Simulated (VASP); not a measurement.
# Te2Mo under several levels and settings

Aim: see what Te2Mo gives as the level of theory, the job and the settings change. The steps: reference run, equation of state by an ASE loop (PBEsol + D3(BJ)), independent-particle dielectric function (PW91), changed input and full relaxation (optPBE-vdW), changed input. The start is a cell from a database of measured crystal structures.

Main program and level: VASP 6.6.1; PBE; plane waves and PAW (Te, Mo_sv), in the first sound run; inputs show where later runs differ.

## Step 1: Starting point

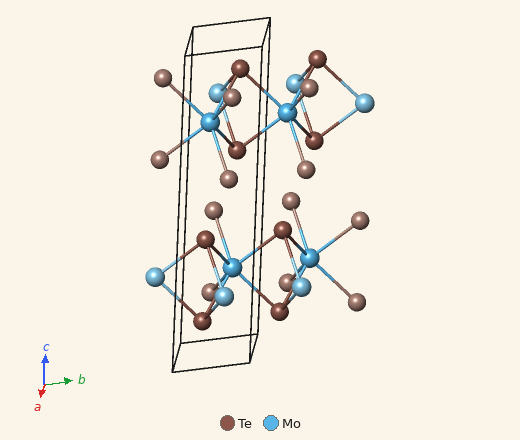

The cell as given, slightly off an axis (tellurium brown, molybdenum blue). 1×2×1 cells are drawn. Some periodic images of atoms are drawn too.

## Step 2: Reference run

A single point writes out density, ELF and potential. PBE, the usual starting point, adds the gradient of the density.

INCAR

```
SYSTEM = Te2Mo
PREC = Accurate
ENCUT = 400
EDIFF = 1E-06
NELM = 100
ISMEAR = -1
SIGMA = 0.05
LREAL = .FALSE.
ALGO = Normal
GGA = PE
NBANDS = 32
LORBIT = 11
LWAVE = .FALSE.
LCHARG = .TRUE.
ISIF = 2
LELF = .TRUE.
LVHAR = .TRUE.
```

POSCAR

```
Te2Mo
1.0
    3.5182000000      0.0000000000      0.0000000000
   -1.7591000000      3.0468505756      0.0000000000
    0.0000000000      0.0000000000     13.9736000000
Te Mo
4 2
Direct
    0.6666666667      0.3333333333      0.3790000000
    0.3333333333      0.6666666667      0.8790000000
    0.6666666667      0.3333333333      0.1210000000
    0.3333333333      0.6666666667      0.6210000000
    0.6666666667      0.3333333333      0.7500000000
    0.3333333333      0.6666666667      0.2500000000
```

KPOINTS

```
Automatic mesh
0
Gamma
9 9 2
0 0 0
```

PAW data sets: Te and Mo_sv (PBE family, release 64).

Run with:

```
> mpirun -np 2 vasp_std
```

The log of the run:

```text
[banner, memory and clock lines left out]
running    2 mpi-ranks, on    1 nodes
 distrk:  each k-point on    2 cores,    1 groups
 distr:  one band on    1 cores,    2 groups

 POSCAR found type information on POSCAR TeMo
 POSCAR found :  2 types and       6 ions
 LDA part: xc-table for (Slater+PW92), standard interpolation
 POSCAR, INCAR and KPOINTS ok, starting setup
 FFT: planning ... GRIDC
 FFT: planning ... GRID_SOFT
 FFT: planning ... GRID
 WAVECAR not read
 entering main loop
       N       E                     dE             d eps       ncg     rms          rms(c)
DAV:   1     0.328996260625E+03    0.32900E+03   -0.24374E+04  1896   0.119E+03
DAV:   2    -0.189848149917E+02   -0.34798E+03   -0.33926E+03  1960   0.303E+02
DAV:   3    -0.368006944271E+02   -0.17816E+02   -0.17529E+02  1904   0.583E+01
DAV:   4    -0.372285067897E+02   -0.42781E+00   -0.42620E+00  1904   0.909E+00
DAV:   5    -0.372416515131E+02   -0.13145E-01   -0.13141E-01  1992   0.156E+00    0.217E+01
DAV:   6    -0.364675878029E+02    0.77406E+00   -0.80661E+00  1728   0.143E+01    0.883E+00
DAV:   7    -0.364052511854E+02    0.62337E-01   -0.76051E+00  1672   0.115E+01    0.634E+00
DAV:   8    -0.359815161649E+02    0.42374E+00   -0.15549E+00  1824   0.585E+00    0.294E+00
DAV:   9    -0.359817221823E+02   -0.20602E-03   -0.24538E-01  1992   0.226E+00    0.110E+00
DAV:  10    -0.359756143613E+02    0.61078E-02   -0.42331E-02  1864   0.108E+00    0.286E-01
DAV:  11    -0.359759257065E+02   -0.31135E-03   -0.21511E-03  1968   0.238E-01    0.172E-01
DAV:  12    -0.359758336330E+02    0.92074E-04   -0.22356E-04  1808   0.745E-02    0.111E-01
DAV:  13    -0.359758149580E+02    0.18675E-04   -0.10053E-04  1904   0.527E-02    0.430E-02
DAV:  14    -0.359758168408E+02   -0.18828E-05   -0.58109E-06  1664   0.982E-03    0.361E-02
DAV:  15    -0.359758161853E+02    0.65555E-06   -0.10477E-06  1184   0.485E-03
   1 F= -.35975816E+02 E0= -.35975802E+02  d E =-.274549E-04
```

Elapsed: 45 s, on 2 MPI ranks of AMD EPYC 7R43, shared host; peak memory 0.33 GiB; 88 s of CPU time.

The logs omit lines about the potential files and the build; timing stands in the text.

OUTCAR, selected parts (step 2):

```text
ion  position               nearest neighbor table
   1  0.667  0.333  0.379-   6 2.72   6 2.72   6 2.72   3 3.61
   2  0.333  0.667  0.879-   5 2.72   5 2.72   5 2.72   4 3.61
   3  0.667  0.333  0.121-   6 2.72   6 2.72   6 2.72   1 3.61
   4  0.333  0.667  0.621-   5 2.72   5 2.72   5 2.72   2 3.61
   5  0.667  0.333  0.750-   2 2.72   4 2.72   2 2.72   4 2.72   2 2.72   4 2.72
   6  0.333  0.667  0.250-   1 2.72   3 2.72   1 2.72   3 2.72   1 2.72   3 2.72

  LATTYP: Found a hexagonal cell.
 ALAT       =     3.5182000000
 C/A-ratio  =     3.9718037633

 Subroutine GETGRP returns: Found 24 space group operations
 (whereof 12 operations were pure point group operations)

The static configuration has the point symmetry D_3d.
 The point group associated with its full space group is D_6h.

 Found     24 irreducible k-points:

   k-points           NKPTS =     24   k-points in BZ     NKDIM =     24   number of bands    NBANDS=     32

   dimension x,y,z NGX =    24 NGY =   24 NGZ =   96
   dimension x,y,z NGXF=    48 NGYF=   48 NGZF=  192

   ENCUT  =  400.0 eV  29.40 Ry    5.42 a.u.   5.74  5.74 22.79*2*pi/ulx,y,z

   NELECT =      52.0000    total number of electrons

 k-points in reciprocal lattice and weights: Automatic mesh
   0.00000000  0.00000000  0.00000000       0.006
   0.11111111  0.00000000  0.00000000       0.037
   0.22222222 -0.00000000  0.00000000       0.037
   0.33333333  0.00000000  0.00000000       0.037
   0.44444444 -0.00000000  0.00000000       0.037
   0.11111111  0.11111111  0.00000000       0.037
   0.22222222  0.11111111  0.00000000       0.074
   0.33333333  0.11111111  0.00000000       0.074
   0.44444444  0.11111111  0.00000000       0.037
[...]
0.33333333  0.22222222  0.50000000       0.074
   0.33333333  0.33333333  0.50000000       0.012

 average (electrostatic) potential at core
       1 -86.1742       2 -86.1742       3 -86.1742       4 -86.1742       5 -73.4104
       6 -73.4104

 E-fermi :   8.5233

 k-point     1 :       0.0000    0.0000    0.0000
  band No.  band energies     occupation
    ...
     22       7.0981      2.00000
     23       7.1310      2.00000
     24       7.1310      2.00000
     25       7.8384      2.00000
     26       8.1578      1.99866
     27      11.0556      0.00000
     28      11.0556      0.00000
     29      11.1873      0.00000
     30      11.1873      0.00000
     31      11.2849      0.00000
    ...

 k-point     2 :       0.1111    0.0000    0.0000
  band No.  band energies     occupation
    ...
     22       6.9148      2.00000
     23       7.0772      2.00000
     24       7.1413      2.00000
     25       7.9711      1.99997
     26       8.0543      1.99983
     27      10.5473      0.00000
     28      10.5691      0.00000
     29      10.5849      0.00000
     30      10.6847      0.00000
     31      10.8950      0.00000
    ...

 k-point     3 :       0.2222   -0.0000    0.0000
  band No.  band energies     occupation
    ...
     22       6.8130      2.00000
     23       6.8755      2.00000
     24       7.1193      2.00000
     25       7.3887      2.00000
     26       7.5208      2.00000
     27       9.4841      0.00000
     28       9.9989      0.00000
     29      10.0749      0.00000
     30      10.1859      0.00000
     31      10.5118      0.00000
    ...

  Total        2.3132351      2.3132351      3.0337538      0.0000000      0.0000000     -0.0000000
  in kB       24.7428868     24.7428868     32.4497180      0.0000000      0.0000000     -0.0000000
  external PRESSURE =      27.3118305 kB  Pullay stress =       0.0000000 kB

  energy-cutoff  :      400.00
  volume of cell :      149.79
      direct lattice vectors                 reciprocal lattice vectors
     3.518200000  0.000000000  0.000000000     0.284236257  0.164103880  0.000000000
    -1.759100000  3.046850576  0.000000000     0.000000000  0.328207759  0.000000000
     0.000000000  0.000000000 13.973600000     0.000000000  0.000000000  0.071563520

 POSITION                                       TOTAL-FORCE (eV/Angst)
 -----------------------------------------------------------------------------------
      1.75910      1.01562      5.29599        -0.000000     -0.000000      0.194221
     -0.00000      2.03123     12.28279         0.000000     -0.000000      0.194221
      1.75910      1.01562      1.69081        -0.000000     -0.000000     -0.194221
     -0.00000      2.03123      8.67761         0.000000     -0.000000     -0.194221
      1.75910      1.01562     10.48020         0.000000      0.000000      0.000000
     -0.00000      2.03123      3.49340        -0.000000     -0.000000      0.000000
 -----------------------------------------------------------------------------------
    total drift:                               -0.000000      0.000000     -0.000000

  FREE ENERGIE OF THE ION-ELECTRON SYSTEM (eV)
  ---------------------------------------------------
  free  energy   TOTEN  =       -35.9758161853 eV

  energy  without entropy=      -35.9757887304  energy(sigma->0) =      -35.97580246

 total charge
# of ion       s       p       d       tot
------------------------------------------
    1        1.386   1.979   0.064   3.429
    2        1.386   1.979   0.064   3.429
    3        1.386   1.979   0.064   3.429
    4        1.386   1.979   0.064   3.429
    5        2.255   6.148   3.991  12.395
    6        2.255   6.148   3.991  12.395
--------------------------------------------------
tot         10.056  20.210   8.240  38.506

[... 3 further parts left out ...]
```

This run has no spin polarisation, although Mo can carry a moment. The gap is read on the k-mesh alone, so it is an upper bound where the band edges lie off the mesh. LASPH is off, so gradient terms of the non-spherical density inside the spheres are left out; for open d or f shells this can shift gaps and moments. At this level the cell is under a pressure of 2.7 GPa, so at these settings it is away from equilibrium.

Numbers from this step:

```
SCF cycles                     : 15
electrons                      : 52
bands                          : 32
irreducible k-points           : 24
symmetry operations            : 24
free energy (TOTEN)            : -35.98 eV
Fermi energy                   : 8.523 eV
pressure                       : 2.731 GPa
metallic                       : no
valence top at k               : 0, 0, 0
conduction bottom at k         : 0.2222, 0.2222, 0
least direct gap at k          : 0.3333, 0.3333, 0
gap on the k-mesh              : 0.7750 eV
least direct gap on the k-mesh : 1.040 eV
```

Force by atom:

| atom | x (eV/Å) | y (eV/Å) | z (eV/Å) | size |
| --- | --- | --- | --- | --- |
| Te1 | 0.000 | 0.000 | 0.194 | 0.194 |
| Te2 | 0.000 | 0.000 | 0.194 | 0.194 |
| Te3 | 0.000 | 0.000 | -0.194 | 0.194 |
| Te4 | 0.000 | 0.000 | -0.194 | 0.194 |
| Mo5 | 0.000 | 0.000 | 0.000 | 0.000 |
| Mo6 | 0.000 | 0.000 | 0.000 | 0.000 |

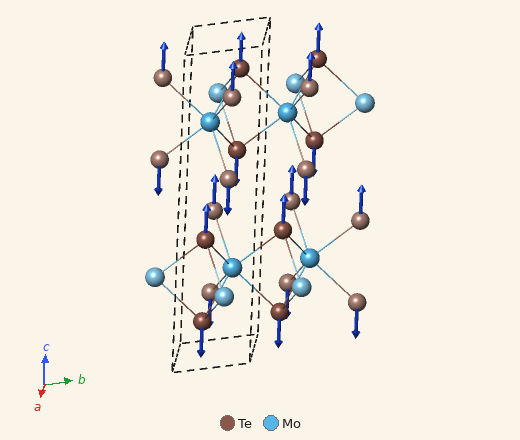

Force as arrows, the longest 0.194 eV/Å. 1×2×1 cells are drawn. Some periodic images of atoms are drawn too.

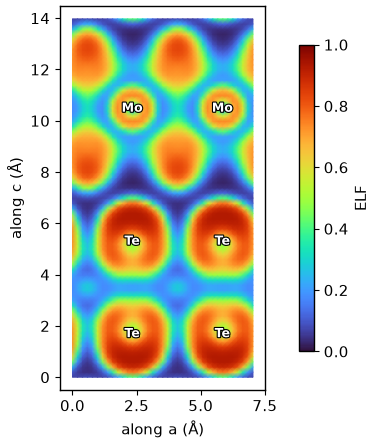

ELF in the ac plane at fractional y = 0.333, with atoms of Te and Mo within 0.2 Å of it. It is the smooth field of the valence electrons, not physical close to the nuclei.

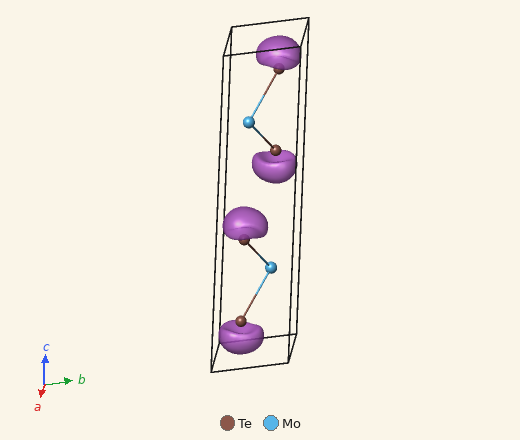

Surface of ELF = 0.85.

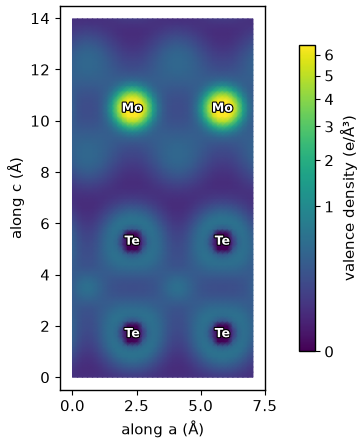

Valence density in the ac plane at fractional y = 0.333, with atoms of Te and Mo within 0.2 Å of it. It is the smooth field of the valence electrons, not physical close to the nuclei. The colour scale is stretched toward low values.

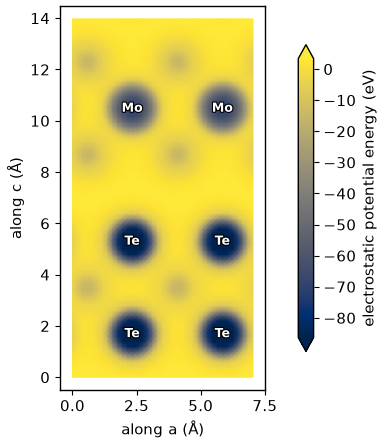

Electrostatic potential energy in the ac plane at fractional y = 0.333, with atoms of Te and Mo within 0.2 Å of it. With pseudopotentials it is smooth inside the atoms' cores, unlike the true potential.

The pressure is 2.73 GPa and the largest force 0.194 eV/Å, so the cell is not at a minimum at these settings.

(Continued in part 2 of 3.)

[Lines on the potential files, build, host, timing and source positions are cut from VASP's logs without a mark.]

[Logs are printed without paths, hosts, clocks, repeated set-up lines and the standing remarks that a program may print on its own settings, such as how far it seeks lower states.]

[Hosts, paths, dates, database ids (printed as entryN), source tags and the programs' standing remarks are cut or masked in the printed files.]

[A measured line is paired with the nearest computed mode of its activity, which favours agreement.]

[In band tables of VASP the shares of atoms and orbitals are scaled to a sum of 1 inside the atoms' spheres.]
